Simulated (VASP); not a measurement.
# A VASP study of Sb (Antimony) (PBEsol): structure first, properties next, part 3 of 4

Aim: relax Sb (Antimony) with PBEsol, compute its properties on that cell and hold them against experiment. Left out of this account: 1 further run (relaxation: it shows nothing beyond the runs told). The start is a cell from a database of measured crystal structures.

VASP 6.6.1; PBEsol; plane waves and PAW (Sb).

So far. Step 3 (Density, ELF and potential (PBEsol)): In this run the pressure is -0.03 GPa, small enough to go on. Step 4 (Band structure (PBEsol)): There is no gap at this level.

## 6. Zone-centre phonons (PBEsol)

Zone-centre modes test whether the atoms sit at a minimum within this cell. IBRION = 8 takes the force constants from linear response, which needs tightly converged orbitals.

Contents of INCAR:

```
SYSTEM = Sb
PREC = Accurate
ENCUT = 400
EDIFF = 1E-08
NELM = 100
ISMEAR = 1
SIGMA = 0.2
LREAL = .FALSE.
ALGO = Normal
GGA = PS
NBANDS = 11
LORBIT = 11
LWAVE = .FALSE.
LCHARG = .FALSE.
KPAR = 2
IBRION = 8
ISIF = 2
```

Contents of POSCAR:

```
Sb
1.0
    2.1624488920      1.2484904499      3.7310398501
   -2.1624488920      1.2484904499      3.7310398501
    0.0000000000     -2.4969808999      3.7310398501
Sb
2
Direct
    0.2341336489      0.2341336489      0.2341336489
    0.7658663511      0.7658663511      0.7658663511
```

Contents of KPOINTS:

```
Automatic mesh
0
Gamma
11 11 11
0 0 0
```

The projector-augmented-wave data sets are Sb (PBE family, release 64).

Launch:

```
$ mpirun -np 2 vasp_std
```

What it wrote:

```text
[... set-up lines as in an earlier step ...]
 entering main loop
       N       E                     dE             d eps       ncg     rms          rms(c)
DAV:   1     0.288830778896E+02    0.28883E+02   -0.30799E+03  3212   0.577E+02
DAV:   2    -0.758256797615E+01   -0.36466E+02   -0.35265E+02  4291   0.103E+02
DAV:   3    -0.911784140896E+01   -0.15353E+01   -0.15271E+01  3868   0.239E+01
DAV:   4    -0.913062899933E+01   -0.12788E-01   -0.12774E-01  3605   0.266E+00
DAV:   5    -0.913078406681E+01   -0.15507E-03   -0.15507E-03  3747   0.314E-01    0.289E+00
DAV:   6    -0.912027026322E+01    0.10514E-01   -0.26858E-03  3620   0.304E-01    0.173E+00
DAV:   7    -0.911411081504E+01    0.61594E-02   -0.62106E-03  3545   0.457E-01    0.565E-02
DAV:   8    -0.911413853351E+01   -0.27718E-04   -0.16103E-04  3599   0.881E-02    0.189E-02
DAV:   9    -0.911414711665E+01   -0.85831E-05   -0.18732E-05  3641   0.265E-02    0.630E-03
DAV:  10    -0.911414647304E+01    0.64361E-06   -0.25686E-06  3605   0.888E-03    0.985E-04
DAV:  11    -0.911414655019E+01   -0.77150E-07   -0.20463E-07  3629   0.293E-03    0.562E-04
DAV:  12    -0.911414657591E+01   -0.25720E-07   -0.17556E-08  3258   0.747E-04    0.144E-04
DAV:  13    -0.911414658997E+01   -0.14059E-07   -0.17407E-09  1840   0.270E-04    0.550E-05
DAV:  14    -0.911414658771E+01    0.22624E-08   -0.25333E-10  1768   0.120E-04
   1 F= -.91141466E+01 E0= -.91148342E+01  d E =0.206289E-02
 Linear response reoptimize wavefunctions to high precision
DAV:   1    -0.911414658794E+01   -0.23482E-09   -0.29794E-11  1924   0.471E-05
DAV:   2    -0.911414658796E+01   -0.16200E-10   -0.58674E-12  1726   0.193E-05
 Linear response DOF=           2
 Linear response progress:
  Degree of freedom:   1/  2
       N       E                     dE             d eps       ncg     rms          rms(c)
RMM:   1    -0.249672371934E-01   -0.24967E-01    0.25239E-02 29599   0.117E+00
RMM:   2    -0.247418787316E-01    0.22536E-03   -0.16186E-03 23083   0.237E-01    0.467E-02
RMM:   3    -0.247374819217E-01    0.43968E-05   -0.51491E-05 24406   0.391E-02    0.277E-02
RMM:   4    -0.247789286097E-01   -0.41447E-04   -0.26439E-05 24347   0.199E-02    0.222E-03
RMM:   5    -0.247841809609E-01   -0.52524E-05   -0.24267E-06 24959   0.351E-03    0.994E-04
RMM:   6    -0.247853890982E-01   -0.12081E-05    0.75995E-08 24235   0.892E-04    0.304E-04
RMM:   7    -0.247845327671E-01    0.85633E-06    0.23008E-07 25400   0.229E-04    0.712E-05
RMM:   8    -0.247844606416E-01    0.72125E-07   -0.61375E-08 25708   0.523E-05    0.144E-05
RMM:   9    -0.247844536038E-01    0.70378E-08   -0.14755E-08 25660   0.160E-05    0.157E-06
 first order change of Fermi-energy  -0.26684E-04
 force on displaced ion       1 direction 1 :  -2.327  -0.000   0.000
 Linear response progress:
  Degree of freedom:   2/  2
       N       E                     dE             d eps       ncg     rms          rms(c)
RMM:   1    -0.260669391050E-01   -0.26067E-01    0.19209E-02  6245   0.118E+00
RMM:   2    -0.250415123684E-01    0.10254E-02   -0.15428E-03  5009   0.243E-01    0.472E-02
RMM:   3    -0.249279557623E-01    0.11356E-03   -0.45561E-05  5333   0.431E-02    0.285E-02
RMM:   4    -0.248427801180E-01    0.85176E-04   -0.29664E-05  5173   0.259E-02    0.754E-03
RMM:   5    -0.248492301013E-01   -0.64500E-05   -0.86587E-07  5387   0.547E-03    0.266E-03
RMM:   6    -0.248508775100E-01   -0.16474E-05   -0.60029E-08  5406   0.109E-03    0.823E-04
RMM:   7    -0.248501862382E-01    0.69127E-06    0.66820E-09  5468   0.335E-04    0.217E-04
RMM:   8    -0.248502056435E-01   -0.19405E-07    0.30085E-09  5517   0.671E-05    0.370E-05
RMM:   9    -0.248502206550E-01   -0.15011E-07   -0.11735E-10  5597   0.205E-05    0.191E-05
RMM:  10    -0.248502234560E-01   -0.28010E-08   -0.12679E-10  5495   0.108E-05    0.475E-06
 first order change of Fermi-energy  -0.27979E+00
 force on displaced ion       1 direction 3 :   0.000   0.000  -4.884
 Linear response finished
```

It took 1.8 min on 2 MPI ranks of Intel Xeon 6975P-C (Granite Rapids), shared host; peak memory 1.3 GiB.

OUTCAR, selected parts (step 6):

```text
   k-points           NKPTS =    146   k-points in BZ     NKDIM =    146   number of bands    NBANDS=     11

   NELECT =      10.0000    total number of electrons

  Total       -0.0061529     -0.0061529     -0.0850060      0.0000000      0.0000000      0.0000000
  in kB       -0.1631081     -0.1631081     -2.2534493      0.0000000      0.0000000      0.0000000
  external PRESSURE =      -0.8598885 kB  Pullay stress =       0.0000000 kB

 POSITION                                       TOTAL-FORCE (eV/Angst)
 -----------------------------------------------------------------------------------
      0.00000     -0.00000      2.62069         0.000000     -0.000000      0.133249
      0.00000     -0.00000      8.57243         0.000000      0.000000     -0.133249
 -----------------------------------------------------------------------------------
    total drift:                                0.000000     -0.000000     -0.000000

 Eigenvectors and eigenvalues of the dynamical matrix
 ----------------------------------------------------

   1 f  =    4.428174 THz    27.823039 2PiTHz  147.707994 cm-1    18.313449 meV
             X         Y         Z           dx          dy          dz
      0.000000 -0.000000  2.620686     0.000000   -0.000000    0.707107
      0.000000 -0.000000  8.572434    -0.000000    0.000000   -0.707107

   2 f  =    3.056153 THz    19.202373 2PiTHz  101.942279 cm-1    12.639226 meV
             X         Y         Z           dx          dy          dz
      0.000000 -0.000000  2.620686     0.000004   -0.707107   -0.000000
      0.000000 -0.000000  8.572434    -0.000004    0.707107    0.000000

   3 f  =    3.056153 THz    19.202373 2PiTHz  101.942279 cm-1    12.639226 meV
             X         Y         Z           dx          dy          dz
      0.000000 -0.000000  2.620686    -0.707107   -0.000004   -0.000000
      0.000000 -0.000000  8.572434     0.707107    0.000004    0.000000

   4 f  =    0.000000 THz     0.000000 2PiTHz    0.000001 cm-1     0.000000 meV
             X         Y         Z           dx          dy          dz
      0.000000 -0.000000  2.620686     0.704348    0.062229   -0.004595
      0.000000 -0.000000  8.572434     0.704348    0.062229   -0.004595

   5 f/i=    0.000000 THz     0.000000 2PiTHz    0.000001 cm-1     0.000000 meV
             X         Y         Z           dx          dy          dz
      0.000000 -0.000000  2.620686     0.023967   -0.221736    0.671013
      0.000000 -0.000000  8.572434     0.023967   -0.221736    0.671013

   6 f/i=    0.000000 THz     0.000000 2PiTHz    0.000002 cm-1     0.000000 meV
             X         Y         Z           dx          dy          dz
      0.000000 -0.000000  2.620686     0.057611   -0.668551   -0.222981
      0.000000 -0.000000  8.572434     0.057611   -0.668551   -0.222981

 ELASTIC MODULI CONTR FROM IONIC RELAXATION (kBar)
 Direction    XX          YY          ZZ          XY          YZ          ZX
 --------------------------------------------------------------------------------
 XX        -129.2611    -84.9991   -155.5137     -0.0000     69.4513      0.0000
 YY         -84.9991   -129.2611   -155.5137      0.0000    -69.4513     -0.0000
 ZZ        -155.5137   -155.5137   -225.7490     -0.0000      0.0000      0.0000
 XY          -0.0000      0.0000     -0.0000    -22.1310      0.0000     66.1420
 YZ          69.4513    -69.4513      0.0000      0.0000   -217.9515     -0.0000
 ZX           0.0000     -0.0000      0.0000     66.1420     -0.0000   -197.6760
 --------------------------------------------------------------------------------

[... 6 parts as in an earlier step ...]

[... 4 further parts left out ...]
```

Energies printed during the response cycles are not total energies of the cell.

This step gave:

```yaml
bands: 11
irreducible_k_points: 146
pressure_of_the_cell: -0.08599 GPa
largest_force_of_the_cell: 0.1332 eV/Å
fermi_energy: 7.153 eV
```

Modes at Γ:

| mode | frequency (cm⁻¹) | symmetry |
| --- | --- | --- |
| 1 | 0.0 | acoustic |
| 2 | 0.0 | acoustic |
| 3 | 0.0 | acoustic |
| 4 | 101.9 | Eg |
| 5 | 101.9 | Eg |
| 6 | 147.7 | A1g |

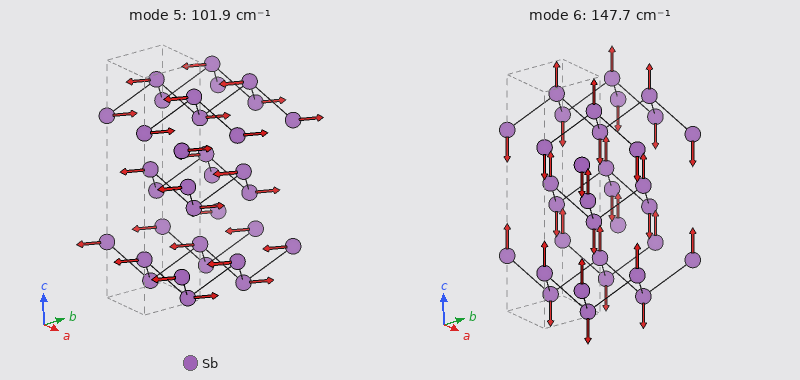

Displacement patterns of modes 5 and 6 at Γ; arrows are exaggerated. Bonds to atoms that aren't drawn are left out. 2×2×1 conventional cells are drawn. Some periodic images of atoms are drawn too.

The three acoustic modes come out at zero, and all others are real. By the characters of their eigenvectors the optical modes sort into (cm⁻¹) Raman active: Eg 102, A1g 148. With a centre of inversion no mode is active in both.

## 7. Volume scan with PBEsol, volume scale 0.94

An equation of state needs energies on both sides of the minimum, all on one mesh and cutoff.

Contents of INCAR:

```
SYSTEM = Sb
PREC = Accurate
ENCUT = 400
EDIFF = 1E-06
NELM = 100
ISMEAR = 0
SIGMA = 0.05
LREAL = .FALSE.
ALGO = Normal
GGA = PS
NBANDS = 11
LORBIT = 11
LWAVE = .FALSE.
LCHARG = .FALSE.
KPAR = 2
ISIF = 2
```

Contents of POSCAR:

```
Sb
1.0
    2.1183048954      1.2230039016      3.6548748082
   -2.1183048954      1.2230039016      3.6548748082
    0.0000000000     -2.4460078033      3.6548748082
Sb
2
Direct
    0.2341336489      0.2341336489      0.2341336489
    0.7658663511      0.7658663511      0.7658663511
```

Contents of KPOINTS:

```
Automatic mesh
0
Gamma
6 6 6
0 0 0
```

Launch:

```
$ mpirun -np 2 vasp_std
```

What it wrote:

```text
[... set-up lines as in an earlier step ...]
 entering main loop
       N       E                     dE             d eps       ncg     rms          rms(c)
DAV:   1     0.296141812259E+02    0.29614E+02   -0.30592E+03   704   0.576E+02
DAV:   2    -0.759153050441E+01   -0.37206E+02   -0.36258E+02   960   0.105E+02
DAV:   3    -0.909611937523E+01   -0.15046E+01   -0.14987E+01   877   0.240E+01
DAV:   4    -0.910795176223E+01   -0.11832E-01   -0.11832E-01   782   0.260E+00
DAV:   5    -0.910808588865E+01   -0.13413E-03   -0.13413E-03   815   0.297E-01    0.320E+00
DAV:   6    -0.909506083080E+01    0.13025E-01   -0.28797E-03   790   0.312E-01    0.194E+00
DAV:   7    -0.908766115534E+01    0.73997E-02   -0.66771E-03   773   0.474E-01    0.482E-02
DAV:   8    -0.908768794841E+01   -0.26793E-04   -0.15297E-04   773   0.885E-02    0.133E-02
DAV:   9    -0.908769269273E+01   -0.47443E-05   -0.87129E-06   818   0.194E-02    0.621E-03
DAV:  10    -0.908769216134E+01    0.53139E-06   -0.68267E-07   486   0.497E-03
   1 F= -.90876922E+01 E0= -.90874224E+01  d E =-.539520E-03
```

The job ended after 3.8 s (2 MPI ranks; peak memory 0.3 GiB; 6.5 s of CPU time).

From OUTCAR (step 7):

```text
   ENCUT  =  400.0 eV  29.40 Ry    5.42 a.u.   7.17  7.17  7.17*2*pi/ulx,y,z

   NELECT =      10.0000    total number of electrons

 E-fermi :   8.0551

 k-point     1 :       0.0000    0.0000    0.0000
  band No.  band energies     occupation
      1      -5.2942      2.00000
      2       3.4648      2.00000
      3       5.7690      2.00000
      4       5.9904      2.00000
      5       5.9904      2.00000
      6      10.0788      0.00000
      7      10.7434      0.00000
      8      10.7434      0.00000
      9      12.8776      0.00000
     10      12.8776      0.00000
    ...

  Total        1.5140749      1.5140749      1.2493211      0.0000000     -0.0000000      0.0000000
  in kB       42.6990164     42.6990164     35.2325920      0.0000000     -0.0000000      0.0000000
  external PRESSURE =      40.2102083 kB  Pullay stress =       0.0000000 kB

 POSITION                                       TOTAL-FORCE (eV/Angst)
 -----------------------------------------------------------------------------------
      0.00000     -0.00000      2.56719         0.000000     -0.000000      0.351544
      0.00000     -0.00000      8.39744         0.000000      0.000000     -0.351544
 -----------------------------------------------------------------------------------
    total drift:                                0.000000     -0.000000     -0.000000

  FREE ENERGIE OF THE ION-ELECTRON SYSTEM (eV)
  ---------------------------------------------------
  free  energy   TOTEN  =        -9.0876921613 eV

  energy  without entropy=       -9.0871526412  energy(sigma->0) =       -9.08742240

[... 3 parts as in an earlier step ...]

[... 13 further parts left out ...]
```

The scan keeps the cell's shape and the fractional positions fixed.

Numbers from this step:

| Quantity | Value |
| --- | --- |
| irreducible k-points | 32 |
| free energy (TOTEN) | -9.088 eV |
| energy at zero smearing | -9.087 eV |
| Fermi energy | 8.055 eV |
| pressure | 4.021 GPa |

Force by atom:

| atom | x (eV/Å) | y (eV/Å) | z (eV/Å) | size |
| --- | --- | --- | --- | --- |
| Sb1 | 0.000 | 0.000 | 0.352 | 0.352 |
| Sb2 | 0.000 | 0.000 | -0.352 | 0.352 |

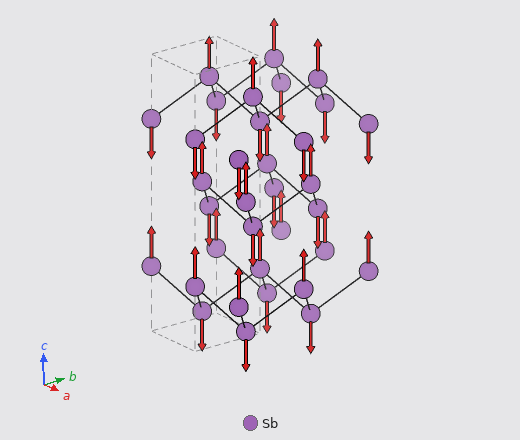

Force as arrows, the longest 0.352 eV/Å. Bonds to atoms that aren't drawn are left out. 2×2×1 conventional cells are drawn. Some periodic images of atoms are drawn too.

The pressure here is 4.02 GPa.

## 8. Volume scan with PBEsol, volume scale 0.96

INCAR is that of step 7.

Contents of POSCAR:

```
Sb
1.0
    2.1332230270      1.2316168889      3.6806142112
   -2.1332230270      1.2316168889      3.6806142112
    0.0000000000     -2.4632337779      3.6806142112
Sb
2
Direct
    0.2341336489      0.2341336489      0.2341336489
    0.7658663511      0.7658663511      0.7658663511
```

KPOINTS is that of step 7.

Launch:

```
$ mpirun -np 2 vasp_std
```

What it wrote:

```text
[... set-up lines as in an earlier step ...]
 entering main loop
       N       E                     dE             d eps       ncg     rms          rms(c)
DAV:   1     0.284398844953E+02    0.28440E+02   -0.31921E+03   704   0.587E+02
DAV:   2    -0.766100634386E+01   -0.36101E+02   -0.34967E+02   923   0.102E+02
DAV:   3    -0.911960061548E+01   -0.14586E+01   -0.14508E+01   867   0.236E+01
DAV:   4    -0.913064153518E+01   -0.11041E-01   -0.11040E-01   797   0.247E+00
DAV:   5    -0.913077549660E+01   -0.13396E-03   -0.13396E-03   823   0.293E-01    0.309E+00
DAV:   6    -0.911895679120E+01    0.11819E-01   -0.25693E-03   788   0.301E-01    0.186E+00
DAV:   7    -0.911209653023E+01    0.68603E-02   -0.61041E-03   788   0.460E-01    0.500E-02
DAV:   8    -0.911213057701E+01   -0.34047E-04   -0.13437E-04   785   0.837E-02    0.131E-02
DAV:   9    -0.911213564781E+01   -0.50708E-05   -0.80113E-06   809   0.187E-02    0.541E-03
DAV:  10    -0.911213514123E+01    0.50658E-06   -0.60067E-07   495   0.470E-03
   1 F= -.91121351E+01 E0= -.91118689E+01  d E =-.532545E-03
```

The job ended after 3.8 s (2 MPI ranks; peak memory 0.3 GiB).

From OUTCAR (step 8):

```text
   ENCUT  =  400.0 eV  29.40 Ry    5.42 a.u.   7.22  7.22  7.22*2*pi/ulx,y,z

   NELECT =      10.0000    total number of electrons

 E-fermi :   7.7325

 k-point     1 :       0.0000    0.0000    0.0000
  band No.  band energies     occupation
      1      -5.3960      2.00000
      2       3.0649      2.00000
      3       5.5452      2.00000
      4       5.7550      2.00000
      5       5.7550      2.00000
      6       9.7912      0.00000
      7      10.4316      0.00000
      8      10.4316      0.00000
      9      12.6166      0.00000
     10      12.6166      0.00000
    ...

  Total        0.9621234      0.9621234      0.7656835     -0.0000000     -0.0000000      0.0000000
  in kB       26.5679418     26.5679418     21.1434774     -0.0000000     -0.0000000      0.0000000
  external PRESSURE =      24.7597870 kB  Pullay stress =       0.0000000 kB

 POSITION                                       TOTAL-FORCE (eV/Angst)
 -----------------------------------------------------------------------------------
      0.00000     -0.00000      2.58527         0.000000     -0.000000      0.233432
      0.00000     -0.00000      8.45658         0.000000      0.000000     -0.233432
 -----------------------------------------------------------------------------------
    total drift:                                0.000000     -0.000000     -0.000000

  FREE ENERGIE OF THE ION-ELECTRON SYSTEM (eV)
  ---------------------------------------------------
  free  energy   TOTEN  =        -9.1121351412 eV

  energy  without entropy=       -9.1116025966  energy(sigma->0) =       -9.11186887

[... 3 parts as in an earlier step ...]

[... 13 further parts left out ...]
```

Numbers from this step:

```
free energy (TOTEN)     : -9.112 eV
energy at zero smearing : -9.112 eV
Fermi energy            : 7.732 eV
pressure                : 2.476 GPa
```

Force by atom:

| atom | x (eV/Å) | y (eV/Å) | z (eV/Å) | size |
| --- | --- | --- | --- | --- |
| Sb1 | 0.000 | 0.000 | 0.233 | 0.233 |
| Sb2 | 0.000 | 0.000 | -0.233 | 0.233 |

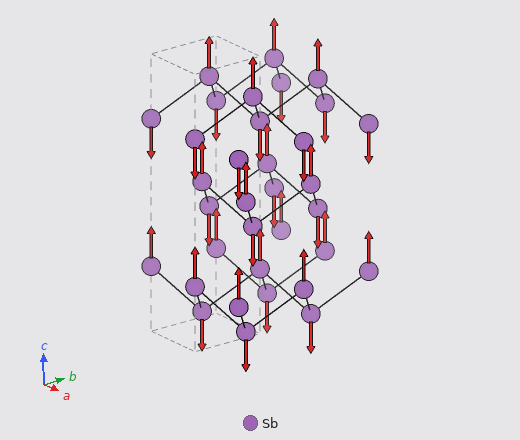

Force as arrows, the longest 0.233 eV/Å. Bonds to atoms that aren't drawn are left out. 2×2×1 conventional cells are drawn. Some periodic images of atoms are drawn too.

The pressure falls from 4.02 to 2.48 GPa.

## 9. Volume scan with PBEsol, volume scale 0.98

INCAR is that of step 8.

Contents of POSCAR:

```
Sb
1.0
    2.1479353749      1.2401110669      3.7059985597
   -2.1479353749      1.2401110669      3.7059985597
    0.0000000000     -2.4802221339      3.7059985597
Sb
2
Direct
    0.2341336489      0.2341336489      0.2341336489
    0.7658663511      0.7658663511      0.7658663511
```

KPOINTS is that of step 8.

Launch:

```
$ mpirun -np 2 vasp_std
```

What it wrote:

```text
[... set-up lines as in an earlier step ...]
 entering main loop
       N       E                     dE             d eps       ncg     rms          rms(c)
DAV:   1     0.290373551057E+02    0.29037E+02   -0.30561E+03   704   0.574E+02
DAV:   2    -0.754919568083E+01   -0.36587E+02   -0.35238E+02   919   0.105E+02
DAV:   3    -0.912973834776E+01   -0.15805E+01   -0.15726E+01   871   0.242E+01
DAV:   4    -0.914270007514E+01   -0.12962E-01   -0.12957E-01   805   0.264E+00
[...]
DAV:   8    -0.912565739579E+01   -0.40303E-04   -0.12774E-04   788   0.813E-02    0.127E-02
DAV:   9    -0.912566244671E+01   -0.50509E-05   -0.69881E-06   809   0.178E-02    0.458E-03
DAV:  10    -0.912566198464E+01    0.46208E-06   -0.48370E-07   504   0.428E-03
   1 F= -.91256620E+01 E0= -.91252208E+01  d E =-.882307E-03
```

Wall time 3.4 s (2 MPI ranks); peak memory 0.31 GiB; 5.9 s of CPU time.

Parts of OUTCAR (step 9):

```text
  Total        0.4530795      0.4530795      0.3537211      0.0000000     -0.0000000      0.0000000
  in kB       12.2559429     12.2559429      9.5682668      0.0000000     -0.0000000      0.0000000
  external PRESSURE =      11.3600509 kB  Pullay stress =       0.0000000 kB

 POSITION                                       TOTAL-FORCE (eV/Angst)
 -----------------------------------------------------------------------------------
      0.00000     -0.00000      2.60310         0.000000     -0.000000      0.115898
      0.00000     -0.00000      8.51490         0.000000      0.000000     -0.115898
 -----------------------------------------------------------------------------------
    total drift:                                0.000000     -0.000000     -0.000000

  FREE ENERGIE OF THE ION-ELECTRON SYSTEM (eV)
  ---------------------------------------------------
  free  energy   TOTEN  =        -9.1256619846 eV

  energy  without entropy=       -9.1247796775  energy(sigma->0) =       -9.12522083

[... 1 part as in an earlier step ...]

[... 2 further parts left out ...]
[key lines of the parts left out:]
E-fermi :   7.4319
```

The pressure falls from 2.48 to 1.14 GPa.

The run ends at a pressure of 1.14 GPa, with forces up to 0.12 eV/Å.

(Continued in part 4 of 4.)

[Lines on the potential files, build, host, timing and source positions are cut from VASP's logs without a mark.]

[Logs are printed without paths, hosts, clocks, repeated set-up lines and the standing remarks that a program may print on its own settings, such as how far it seeks lower states.]

[Hosts, paths, dates, database ids (printed as entryN), source tags and the programs' standing remarks are cut or masked in the printed files.]

[A measured line is paired with the nearest computed mode of its activity, which favours agreement.]

[In band tables of VASP the shares of atoms and orbitals are scaled to a sum of 1 inside the atoms' spheres.]
